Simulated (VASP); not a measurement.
## TiSi2: Ti into a neighbouring Si vacancy

How hard is this move in TiSi2: Ti into a neighbouring Si vacancy? Both ends are relaxed first, then a band of images between them. The start is a computed cell from the Materials Project.

Program: VASP 6.6.1. Level of theory: PBE; plane waves and PAW (Ti, Si). Results are calculated unless marked as measured.

### 1. The host crystal

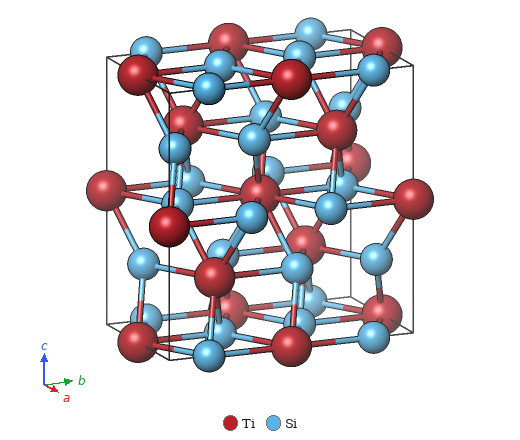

Start, viewed slightly off an axis; titanium red, silicon blue. This picture shows the conventional cell, with its axes. Some periodic images of atoms are drawn too.

### 2. Relax the host

The later steps need the crystal at this functional's own lattice; a raised cutoff keeps the stress reliable while the cell changes.

Contents of INCAR:

```
SYSTEM = TiSi2
PREC = Accurate
ENCUT = 350
EDIFF = 1E-06
NELM = 120
ISMEAR = 0
SIGMA = 0.1
LREAL = .FALSE.
ALGO = Normal
GGA = PE
NBANDS = 18
LASPH = .TRUE.
LORBIT = 11
LWAVE = .FALSE.
LCHARG = .FALSE.
KPAR = 3
IBRION = 2
NSW = 40
ISIF = 3
EDIFFG = -0.02
POTIM = 0.4
```

Contents of POSCAR:

```
TiSi2
1.0
    0.0000000000      4.1175163063      4.2628978354
    2.3895119538      0.0000000000      4.2628978354
    2.3895119538      4.1175163063      0.0000000000
Ti Si
2 4
Direct
    0.7500000000      0.7500000000      0.7500000000
    0.5000000000      0.5000000000      0.5000000000
    0.4125656100      0.0874343900      0.4125656100
    0.0874343900      0.4125656100      0.0874343900
    0.1625656100      0.8374343900      0.1625656100
    0.8374343900      0.1625656100      0.8374343900
```

Contents of KPOINTS:

```
Automatic mesh
0
Gamma
5 5 5
0 0 0
```

Potentials, in the order of the species: Ti and Si (PBE family, release 64).

Command:

```bash
$ mpirun -np 3 vasp_std
```

Output:

```text
[banner, memory and clock lines left out]
running    3 mpi-ranks, on    1 nodes
 distrk:  each k-point on    1 cores,    3 groups
 distr:  one band on    1 cores,    1 groups

 POSCAR found type information on POSCAR TiSi
 POSCAR found :  2 types and       6 ions
 LDA part: xc-table for (Slater+PW92), standard interpolation
 POSCAR, INCAR and KPOINTS ok, starting setup
 FFT: planning ... GRIDC
 FFT: planning ... GRID_SOFT
 FFT: planning ... GRID
 WAVECAR not read
 entering main loop
       N       E                     dE             d eps       ncg     rms          rms(c)
DAV:   1     0.823988697801E+02    0.82399E+02   -0.68047E+03   972   0.843E+02
DAV:   2    -0.327469161053E+02   -0.11515E+03   -0.11224E+03   996   0.202E+02
DAV:   3    -0.438642576726E+02   -0.11117E+02   -0.10797E+02  1400   0.585E+01
DAV:   4    -0.440650865016E+02   -0.20083E+00   -0.19973E+00  1348   0.847E+00
DAV:   5    -0.440672741530E+02   -0.21877E-02   -0.21867E-02  1370   0.983E-01    0.246E+01
DAV:   6    -0.411670907542E+02    0.29002E+01   -0.33632E+01  1442   0.360E+01    0.680E+00
DAV:   7    -0.406677473247E+02    0.49934E+00   -0.72210E+00  1476   0.197E+01    0.747E+00
DAV:   8    -0.405102452639E+02    0.15750E+00   -0.12603E+00  1326   0.859E+00    0.163E+00
DAV:   9    -0.404973548467E+02    0.12890E-01   -0.12604E-01  1342   0.276E+00    0.421E-01
DAV:  10    -0.404967888762E+02    0.56597E-03   -0.80995E-03  1434   0.652E-01    0.167E-01
DAV:  11    -0.404965727148E+02    0.21616E-03   -0.14569E-03  1304   0.282E-01    0.505E-02
DAV:  12    -0.404965700856E+02    0.26292E-05   -0.34552E-05  1356   0.406E-02    0.785E-03
DAV:  13    -0.404965691399E+02    0.94568E-06   -0.37644E-06  1082   0.146E-02
   1 F= -.40496569E+02 E0= -.40490017E+02  d E =-.404966E+02
 curvature:   0.00 expect dE= 0.000E+00 dE for cont linesearch  0.000E+00
 trial: gam= 0.00000 g(F)=  0.147E-03 g(S)=  0.257E-01 ort = 0.000E+00 (trialstep = 0.100E+01)
 search vector abs. value=  0.258E-01
 bond charge predicted
       N       E                     dE             d eps       ncg     rms          rms(c)
DAV:   1    -0.405071837720E+02   -0.10614E-01   -0.35686E-01  1018   0.429E+00    0.990E-01
DAV:   2    -0.405040649103E+02    0.31189E-02   -0.89443E-03  1444   0.567E-01    0.630E-01
DAV:   3    -0.405025931918E+02    0.14717E-02   -0.70218E-03  1380   0.632E-01    0.113E-01
DAV:   4    -0.405021830103E+02    0.41018E-03   -0.22195E-03  1380   0.317E-01    0.454E-02
DAV:   5    -0.405021798959E+02    0.31144E-05   -0.37780E-05  1222   0.437E-02    0.360E-02
DAV:   6    -0.405021728827E+02    0.70132E-05   -0.94595E-06  1280   0.161E-02    0.836E-03
DAV:   7    -0.405021711752E+02    0.17075E-05   -0.36490E-06  1096   0.142E-02    0.338E-03
DAV:   8    -0.405021712987E+02   -0.12354E-06   -0.18555E-07   536   0.291E-03
   2 F= -.40502171E+02 E0= -.40494995E+02  d E =-.560216E-02
[...]
3 F= -.40504675E+02 E0= -.40497666E+02  d E =-.810597E-02
[...]
4 F= -.40504674E+02 E0= -.40497657E+02  d E =-.810490E-02
[...]
5 F= -.40505076E+02 E0= -.40498033E+02  d E =-.401719E-03
[...]
6 F= -.40505203E+02 E0= -.40498170E+02  d E =-.529175E-03
 curvature:  -0.93 expect dE=-0.211E-03 dE for cont linesearch -0.255E-08
 trial: gam= 0.36327 g(F)=  0.125E-03 g(S)=  0.101E-03 ort = 0.129E-05 (trialstep = 0.110E+01)
 search vector abs. value=  0.307E-03
 bond charge predicted
       N       E                     dE             d eps       ncg     rms          rms(c)
DAV:   1    -0.405053975028E+02   -0.19427E-03   -0.40587E-03   984   0.333E-01    0.235E-02
DAV:   2    -0.405054076910E+02   -0.10188E-04   -0.28647E-04  1376   0.133E-01    0.259E-02
DAV:   3    -0.405054028722E+02    0.48188E-05   -0.23245E-05  1314   0.367E-02    0.121E-02
DAV:   4    -0.405054012158E+02    0.16565E-05   -0.99297E-06  1248   0.156E-02    0.213E-03
DAV:   5    -0.405054010919E+02    0.12388E-06   -0.83823E-07   508   0.649E-03
   7 F= -.40505401E+02 E0= -.40498419E+02  d E =-.197873E-03
 trial-energy change:   -0.000198  1 .order   -0.000196   -0.000250   -0.000142
 step:   2.5426(harm=  2.5426)  dis= 0.00424  next Energy=   -40.505492 (dE=-0.288E-03)
 reached required accuracy - stopping structural energy minimisation
```

Elapsed: 36 s, on 3 MPI ranks of Intel Xeon Platinum 8259CL at 2.50GHz (Skylake/Cascade Lake), shared host; peak memory 0.56 GiB; 1.8 min of CPU time.

Lines that name or quote the potential files are left out of all logs, and their timing lines are given in words.

OUTCAR, selected parts (step 2):

```text
ion  position               nearest neighbor table
   1  0.750  0.750  0.750-   6 2.55   5 2.55   6 2.55   5 2.55   3 2.74   3 2.74   4 2.74   4 2.74
                             3 2.78   4 2.78
   2  0.500  0.500  0.500-   4 2.55   3 2.55   4 2.55   3 2.55   5 2.74   5 2.74   6 2.74   6 2.74
                             5 2.78   6 2.78
   3  0.413  0.087  0.413-   6 2.52   6 2.52   2 2.55   2 2.55   4 2.68   1 2.74   1 2.74   1 2.78
                             4 2.79   4 2.79
   4  0.087  0.413  0.087-   5 2.52   5 2.52   2 2.55   2 2.55   3 2.68   1 2.74   1 2.74   1 2.78
                             3 2.79   3 2.79
   5  0.163  0.837  0.163-   4 2.52   4 2.52   1 2.55   1 2.55   6 2.68   2 2.74   2 2.74   2 2.78
                             6 2.79   6 2.79
   6  0.837  0.163  0.837-   3 2.52   3 2.52   1 2.55   1 2.55   5 2.68   2 2.74   2 2.74   2 2.78
                             5 2.79   5 2.79

  LATTYP: Found a face centered orthorhombic cell.
 ALAT       =     4.7790239076
 B/A-ratio  =     1.7231620456
 C/A-ratio  =     1.7840035613

 Subroutine GETGRP returns: Found  8 space group operations
 (whereof  4 operations were pure point group operations)

The static configuration has the point symmetry D_2 .
 The point group associated with its full space group is D_2h.

 Found     27 irreducible k-points:

   k-points           NKPTS =     27   k-points in BZ     NKDIM =     27   number of bands    NBANDS=     18

   dimension x,y,z NGX =    36 NGY =   30 NGZ =   30
   dimension x,y,z NGXF=    72 NGYF=   60 NGZF=   60

   ENCUT  =  350.0 eV  25.72 Ry    5.07 a.u.   9.04  7.45  7.26*2*pi/ulx,y,z

   NELECT =      24.0000    total number of electrons

 k-points in reciprocal lattice and weights: Automatic mesh
   0.00000000  0.00000000  0.00000000       0.008
   0.20000000 -0.00000000 -0.00000000       0.064
   0.40000000  0.00000000  0.00000000       0.064
   0.20000000  0.20000000  0.00000000       0.016
   0.40000000  0.20000000 -0.00000000       0.064
  -0.40000000  0.20000000  0.00000000       0.064
  -0.20000000  0.20000000  0.00000000       0.032
   0.40000000  0.40000000  0.00000000       0.016
  -0.40000000  0.40000000 -0.00000000       0.032
[...]
0.00000000  0.40000000  0.40000000       0.016
  -0.20000000  0.40000000  0.40000000       0.032

 average (electrostatic) potential at core
       1 -21.3944       2 -21.3944       3 -81.3896       4 -81.3896       5 -81.3896
       6 -81.3896

 E-fermi :   7.7953

 k-point     1 :       0.0000    0.0000    0.0000
  band No.  band energies     occupation
    ...
      9       5.6000      2.00000
     10       5.8478      2.00000
     11       6.1342      2.00000
     12       6.5869      2.00000
     13       6.9523      2.00000
     14       9.8573      0.00000
     15      10.9461      0.00000
     16      11.1060      0.00000
     17      11.2511      0.00000
     18      11.2652      0.00000

 k-point     2 :       0.2000   -0.0000   -0.0000
  band No.  band energies     occupation
    ...
      9       5.9795      2.00000
     10       6.0973      2.00000
     11       6.7435      2.00000
     12       6.7820      2.00000
     13       7.1645      2.00000
     14       9.4846      0.00000
     15      10.5892      0.00000
     16      10.6562      0.00000
     17      10.8115      0.00000
     18      10.8857      0.00000

 k-point     3 :       0.4000    0.0000    0.0000
  band No.  band energies     occupation
    ...
      8       5.7162      2.00000
      9       5.8412      2.00000
     10       6.7920      2.00000
     11       7.5806      1.99761
     12       7.8163      0.76649
     13       8.4852      0.00000
     14       9.0021      0.00000
     15       9.7807      0.00000
     16      10.2113      0.00000
     17      10.4535      0.00000
    ...

  Total        0.0584272      0.0383518     -0.0196527      0.0000000      0.0000000      0.0000000
  in kB        1.1043064      0.7248693     -0.3714471      0.0000000      0.0000000      0.0000000
  external PRESSURE =       0.4859096 kB  Pullay stress =       0.0000000 kB

  energy-cutoff  :      350.00
  volume of cell :       84.77
      direct lattice vectors                 reciprocal lattice vectors
     0.000000000  4.120374092  4.300626695    -0.209041373  0.121348205  0.116262125
     2.391871009  0.000000000  4.300626695     0.209041373 -0.121348205  0.116262125
     2.391871009  4.120374092  0.000000000     0.209041373  0.121348205 -0.116262125

 POSITION                                       TOTAL-FORCE (eV/Angst)
 -----------------------------------------------------------------------------------
      3.58781      6.18056      6.45094        -0.000000      0.000000      0.000000
      2.39187      4.12037      4.30063         0.000000     -0.000000     -0.000000
      1.19594      3.39441      2.15031         0.000000     -0.016939      0.000000
      1.19594      0.72597      2.15031         0.000000      0.016939      0.000000
      2.39187      1.33422      4.30063         0.000000     -0.016939     -0.000000
      2.39187      6.90653      4.30063         0.000000      0.016939     -0.000000
 -----------------------------------------------------------------------------------
    total drift:                               -0.000000      0.000000     -0.000000

  FREE ENERGIE OF THE ION-ELECTRON SYSTEM (eV)
  ---------------------------------------------------
  free  energy   TOTEN  =       -40.5054010919 eV

  energy  without entropy=      -40.4914367203  energy(sigma->0) =      -40.49841891

 reached required accuracy - stopping structural energy minimisation

 total charge
# of ion       s       p       d       tot
------------------------------------------
    1        0.426   0.689   2.729   3.843
    2        0.426   0.689   2.729   3.843
    3        0.770   0.856   0.000   1.625
    4        0.770   0.856   0.000   1.625
    5        0.770   0.856   0.000   1.625
    6        0.770   0.856   0.000   1.625
--------------------------------------------------
tot          3.930   4.801   5.458  14.188

[... 3 further parts left out ...]
```

The k-mesh is coarse for a metal. The data set Ti keeps the semicore shell frozen, which is cheaper and a little less accurate. The run keeps the 8 symmetry operations of its start, so it cannot find a distortion of lower symmetry.

Step by step:

| step | energy less that of the first step (eV) | largest force (eV/Å) | pressure (GPa) | volume (Å³) |
| --- | --- | --- | --- | --- |
| 1 | 0.0000 | 0.0308 | 1.84 | 83.88 |
| 2 | -0.0056 | 0.0448 | -1.18 | 85.45 |
| 3 | -0.0081 | 0.0396 | -0.12 | 84.88 |
| 4 | -0.0081 | 0.0397 | -0.15 | 84.90 |
| 5 | -0.0085 | 0.0338 | -0.06 | 84.83 |
| 6 | -0.0086 | 0.0285 | 0.04 | 84.76 |
| 7 | -0.0088 | 0.0169 | 0.05 | 84.77 |

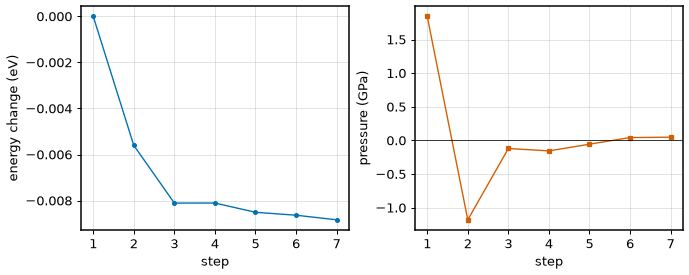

Energy and pressure along the relaxation.

| conventional cell, symmetrised | before | after | change |
| --- | --- | --- | --- |
| a (Å) | 4.779 | 4.784 | +0.1 % |
| b (Å) | 8.235 | 8.241 | +0.1 % |
| c (Å) | 8.526 | 8.601 | +0.9 % |
| volume (Å³/atom) | 13.98 | 14.13 | +1.1 % |

Final coordinates:

```
Ti Si
1.0
     0.00000    4.12037    4.30063
     2.39187    0.00000    4.30063
     2.39187    4.12037    0.00000
Ti Si
2 4
Direct
  0.75000 0.75000 0.75000
  0.50000 0.50000 0.50000
  0.41191 0.08809 0.41191
  0.08809 0.41191 0.08809
  0.16191 0.83809 0.16191
  0.83809 0.16191 0.83809
```

Numbers from this step:

* electronic steps: 43
* electrons: 24
* free energy (TOTEN): -40.51 eV
* energy at zero smearing: -40.50 eV
* Fermi energy: 7.795 eV
* metallic: yes

The run ended after 7 ionic steps, 0.009 eV below its first step, once forces and stress met EDIFFG = -0.02.

[end of part 1 of 4]

[Lines on the potential files, build, host, timing and source positions are cut from VASP's logs without a mark.]

[Logs are printed without paths, hosts, clocks, repeated set-up lines and the standing remarks that a program may print on its own settings, such as how far it seeks lower states.]

[Hosts, paths, dates, database ids (printed as entryN), source tags and the programs' standing remarks are cut or masked in the printed files.]

[Runs that stopped without an error message from VASP are left out.]
